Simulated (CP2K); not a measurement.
# CClF3 (SMILES FC(F)(F)Cl): PBE0/TZV2P-MOLOPT-PBE0-GTH (core potential)

Aim: the energy change on altering one bond length of CClF3 at PBE0/TZV2P-MOLOPT-PBE0-GTH (core potential), from 2 runs. 

The calculation is run with CP2K 2026.2.

2 further runs of the same task are left out: 2 that didn't finish.

**Experimental background.**

From NIST CCCBDB, for the gas: dipole moment 0.5 D.

The results are compared with them further down.

## (1) The molecule

The species is CClF3 (5 atoms), meant as a singlet with charge 0. SMILES: `FC(F)(F)Cl`. The coordinates come from a PBE0-D4/def2-TZVP relaxation.

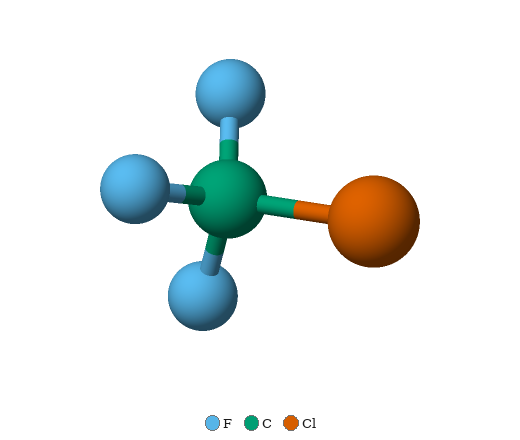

Viewed from a chosen angle; fluorine blue, carbon teal, chlorine orange.

## (2) A single-point energy at PBE0/TZV2P-MOLOPT-PBE0-GTH (core potential)

Contents of molecule.xyz:

```xyz
5

F      0.213700     0.019100     1.326100
C     -0.002200    -0.082500     0.026100
F     -1.249600    -0.474600    -0.167100
F      0.811700    -0.999000    -0.468500
Cl     0.276300     1.463300    -0.758000
```

Contents of molecule.inp:

```
&GLOBAL
  PROJECT_NAME molecule
  RUN_TYPE ENERGY
  PRINT_LEVEL MEDIUM
&END GLOBAL

&FORCE_EVAL
  METHOD Quickstep
  &DFT
    BASIS_SET_FILE_NAME BASIS_MOLOPT_UZH
    BASIS_SET_FILE_NAME BASIS_ADMM_UZH
    POTENTIAL_FILE_NAME POTENTIAL_UZH
    # Quickstep
    &QS
      METHOD GPW
      EPS_DEFAULT 1.0E-10
    &END QS
    # real-space grids
    &MGRID
      CUTOFF 400
      REL_CUTOFF 50
      NGRIDS 4
    &END MGRID
    # cluster boundary conditions
    &POISSON
      PERIODIC NONE
      POISSON_SOLVER MULTIPOLE
    &END POISSON
    # SCF settings
    &SCF
      SCF_GUESS ATOMIC
      EPS_SCF 1.0E-06
      MAX_SCF 40
      &OT
        MINIMIZER CG
        PRECONDITIONER FULL_ALL
      &END OT
      &OUTER_SCF
        EPS_SCF 1.0E-06
        MAX_SCF 8
      &END OUTER_SCF
    &END SCF
    # functional
    &XC
      &XC_FUNCTIONAL
        &PBE
          SCALE_X 0.75
          SCALE_C 1.0
        &END PBE
      &END XC_FUNCTIONAL
      &HF
        FRACTION 0.25
        &SCREENING
          EPS_SCHWARZ 1.0E-09
        &END SCREENING
        &MEMORY
          MAX_MEMORY 1050
        &END MEMORY
      &END HF
    &END XC
    &AUXILIARY_DENSITY_MATRIX_METHOD
      ADMM_TYPE ADMMS
      EXCH_CORRECTION_FUNC PBEX
    &END AUXILIARY_DENSITY_MATRIX_METHOD
    # extra output
    &PRINT
      &MOMENTS
        PERIODIC F
        REFERENCE COM
        MAX_MOMENT 1
      &END MOMENTS
      &MO_CUBES
        NLUMO 1
        NHOMO -1
        WRITE_CUBE F
      &END MO_CUBES
      &HIRSHFELD OFF
      &END HIRSHFELD
    &END PRINT
  &END DFT
  # structure
  &SUBSYS
    # box in angstrom
    &CELL
      ABC 9.1 9.5 9.1
      PERIODIC NONE
    &END CELL
    &TOPOLOGY
      COORD_FILE_NAME molecule.xyz
      COORD_FILE_FORMAT XYZ
      &CENTER_COORDINATES
      &END CENTER_COORDINATES
    &END TOPOLOGY
    &KIND F
      BASIS_SET ORB TZV2P-MOLOPT-PBE0-GTH-q7
      BASIS_SET AUX_FIT admm-tzp-q7
      POTENTIAL GTH-PBE0-q7
    &END KIND
    &KIND C
      BASIS_SET ORB TZV2P-MOLOPT-PBE0-GTH-q4
      BASIS_SET AUX_FIT admm-tzp-q4
      POTENTIAL GTH-PBE0-q4
    &END KIND
    &KIND Cl
      BASIS_SET ORB TZV2P-MOLOPT-PBE0-GTH-q7
      BASIS_SET AUX_FIT admm-tzp-q7
      POTENTIAL GTH-PBE0-q7
    &END KIND
  &END SUBSYS
&END FORCE_EVAL
```

Launch:

```console
$ OMP_NUM_THREADS=1 cp2k.psmp molecule.inp > molecule.out
```

Output (excerpt; [...] marks lines left out):

```text
CP2K| version string:                                       CP2K version 2026.2
[...]
 GLOBAL| Method name                                                        CP2K
[...]
 GLOBAL| Run type                                                         ENERGY
[...]
 DFT| Spin restricted Kohn-Sham (RKS) calculation                            RKS
 DFT| Multiplicity                                                             1
[...]
 DFT| Charge                                                                   0
[...]
 FUNCTIONAL| PBE:
 QS| Method:                                                                 GPW
[...]
 QS| Density cutoff [a.u.]:                                                200.0
[...]
 QS| Relative density cutoff [a.u.]:                                        25.0
[...]
                             - Atoms:                                          5
[...]
                             - Spherical basis functions:                    145
[...]
 Number of electrons:                                                         32
[...]
     1 OT CG       0.15E+00    3.4     0.09574906       -90.7354694817 -9.07E+01
[...]
    25 OT CG       0.12E+00    2.1     0.00000079       -93.2769743659 -3.22E-10
  *** SCF run converged in    25 steps ***
[...]
  Overlap energy of the core charge distribution:               0.00000001926107
  Self energy of the core charge distribution:               -243.52333549996055
  Core Hamiltonian energy:                                     66.33928747122467
  Hartree energy:                                             102.45429191778506
  Exchange-correlation energy:                                -14.24799295346703
  Hartree-Fock Exchange energy:                                -4.29922532076461
  Total energy:                                               -93.27697436592136
[...]
                     Mulliken Population Analysis
 #  Atom  Element  Kind  Atomic population                           Net charge
       1     F        1          7.169166                             -0.169166
       2     C        2          3.345171                              0.654829
       3     F        1          7.169406                             -0.169406
       4     F        1          7.169659                             -0.169659
       5     Cl       3          7.146598                             -0.146598
 # Total charge                             32.000000                 -0.000000
[...]
  Dipole moment [Debye]
    X=  0.5805063E-01 Y=  0.3273186E+00 Z= -0.1620577E+00  Total=      0.3698244
[...]
 WARNING : did not converge in ot_eigensolver
 number of iterations          299  exceeded maximum
 current gradient / target gradient   3.7296559711276469E-005  /    1.0000000000000001E-005
[...]
 HOMO - LUMO gap [eV] :   10.122816
 ENERGY| Total FORCE_EVAL ( QS ) energy [hartree]            -93.276974365921362
[...]
```

Run time: 95 s. Hardware: 1 thread of Intel Xeon Platinum 8488C (Sapphire Rapids), shared host; peak memory 0.91 GiB.

## (3) The distorted shape, same level

Contents of molecule.xyz:

```xyz
5

F     -0.009092    -1.217498     1.953359
C     -0.224992    -1.319098     0.653359
F     -1.472392    -1.711198     0.460159
F      0.588908    -2.235598     0.158759
Cl     0.276300     1.463300    -0.758000
```

Contents of gas.inp:

```
&GLOBAL
   PROJECT gas
   RUN_TYPE ENERGY
   PRINT_LEVEL MEDIUM
&END
&FORCE_EVAL
   METHOD QS
   &DFT
      BASIS_SET_FILE_NAME BASIS_MOLOPT_UZH
      BASIS_SET_FILE_NAME BASIS_ADMM_UZH
      POTENTIAL_FILE_NAME POTENTIAL_UZH
      # Quickstep
      &QS
         METHOD GPW
         EPS_DEFAULT 1.0E-10
      &END
      # plane-wave cutoff in Ry
      &MGRID
         CUTOFF 400
         REL_CUTOFF 50
         NGRIDS 4
      &END
      # isolated system
      &POISSON
         PERIODIC NONE
         POISSON_SOLVER MULTIPOLE
      &END
      # SCF settings
      &SCF
         SCF_GUESS ATOMIC
         EPS_SCF 1.0E-06
         MAX_SCF 30
         &OT
            MINIMIZER DIIS
            PRECONDITIONER FULL_ALL
         &END
         &OUTER_SCF
            EPS_SCF 1.0E-06
            MAX_SCF 5
         &END
      &END
      # exchange and correlation
      &XC
         &XC_FUNCTIONAL
            &PBE
               SCALE_X 0.75
               SCALE_C 1.0
            &END
         &END
         &HF
            FRACTION 0.25
            &SCREENING
               EPS_SCHWARZ 1.0E-09
            &END
            &MEMORY
               MAX_MEMORY 1050
            &END
         &END
      &END
      &AUXILIARY_DENSITY_MATRIX_METHOD
         ADMM_TYPE ADMMS
         EXCH_CORRECTION_FUNC PBEX
      &END
      &PRINT
         &MOMENTS
            PERIODIC F
            REFERENCE COM
            MAX_MOMENT 1
         &END
         &MO_CUBES
            NLUMO 1
            NHOMO -1
            WRITE_CUBE F
         &END
         &HIRSHFELD OFF
         &END
      &END
   &END
   &SUBSYS
      # box in angstrom
      &CELL
         ABC 9.1 10.7 9.7
         PERIODIC NONE
      &END
      &TOPOLOGY
         COORD_FILE_NAME molecule.xyz
         COORD_FILE_FORMAT XYZ
         &CENTER_COORDINATES
         &END
      &END
      &KIND F
         BASIS_SET ORB TZV2P-MOLOPT-PBE0-GTH-q7
         BASIS_SET AUX_FIT admm-tzp-q7
         POTENTIAL GTH-PBE0-q7
      &END
      &KIND C
         BASIS_SET ORB TZV2P-MOLOPT-PBE0-GTH-q4
         BASIS_SET AUX_FIT admm-tzp-q4
         POTENTIAL GTH-PBE0-q4
      &END
      &KIND Cl
         BASIS_SET ORB TZV2P-MOLOPT-PBE0-GTH-q7
         BASIS_SET AUX_FIT admm-tzp-q7
         POTENTIAL GTH-PBE0-q7
      &END
   &END
&END
```

Launch:

```console
$ OMP_NUM_THREADS=1 cp2k.psmp -i gas.inp -o gas.out
```

Output (excerpt; [...] marks lines left out):

```text
CP2K| version string:                                       CP2K version 2026.2
[...]
 GLOBAL| Method name                                                        CP2K
[...]
 GLOBAL| Run type                                                         ENERGY
[...]
 DFT| Spin restricted Kohn-Sham (RKS) calculation                            RKS
 DFT| Multiplicity                                                             1
[...]
 DFT| Charge                                                                   0
[...]
 FUNCTIONAL| PBE:
 QS| Method:                                                                 GPW
[...]
 QS| Density cutoff [a.u.]:                                                200.0
[...]
 QS| Relative density cutoff [a.u.]:                                        25.0
[...]
                             - Atoms:                                          5
[...]
                             - Spherical basis functions:                    145
[...]
 Number of electrons:                                                         32
[...]
     1 OT DIIS     0.15E+00    3.5     0.09360980       -90.8321054795 -9.08E+01
[...]
     6 OT DIIS     0.15E+00    2.9     0.00000045       -93.1267288692 -3.74E-09
  *** SCF run converged in     6 steps ***
[...]
  Overlap energy of the core charge distribution:               0.00000001450935
  Self energy of the core charge distribution:               -243.52333549996055
  Core Hamiltonian energy:                                     65.78523900883995
  Hartree energy:                                             102.90699651253313
  Exchange-correlation energy:                                -14.07355091746250
  Hartree-Fock Exchange energy:                                -4.22207798762170
  Total energy:                                               -93.12672886916232
[...]
  Dipole moment [Debye]
    X= -0.5785385E+00 Y= -0.3187365E+01 Z=  0.1622207E+01  Total=      3.6229213
[...]
 HOMO - LUMO gap [eV] :    2.318620
 ENERGY| Total FORCE_EVAL ( QS ) energy [hartree]            -93.126728869162321
[...]
```

It took 1.8 min on 1 thread of Intel Xeon Platinum 8488C (Sapphire Rapids), shared host; peak memory 0.99 GiB.

## (4) Outcome

Level: PBE0/TZV2P-MOLOPT-PBE0-GTH (core potential).

| quantity | value |
| --- | --- |
| first shape: total energy | -93.27697 Eh |
| first shape: dipole moment | 0.37 D |
| first shape: HOMO energy | -10.09 eV |
| first shape: LUMO energy | 0.04 eV |
| first shape: HOMO–LUMO gap | 10.12 eV |
| distorted shape: total energy | -93.12673 Eh |
| distorted shape: dipole moment | 3.62 D |
| distorted shape: HOMO energy | -8.54 eV |
| distorted shape: LUMO energy | -6.22 eV |
| distorted shape: HOMO–LUMO gap | 2.32 eV |
| energy change with the C2–Cl5 bond stretched from 1.756 to 3.160 Å | 4.088 eV |

In words: One bond (distorted shape) is far stretched, which a spin-restricted single reference describes badly; a broken-symmetry solution may lie lower. With the C2–Cl5 bond stretched from 1.756 to 3.160 Å the energy rises by 4.09 eV (94 kcal/mol). A restricted reference can't describe the breaking bond well at this length. The measured dipole moment is 0.50 D (NIST CCCBDB); the computed value is 0.13 D (26 %) too low.
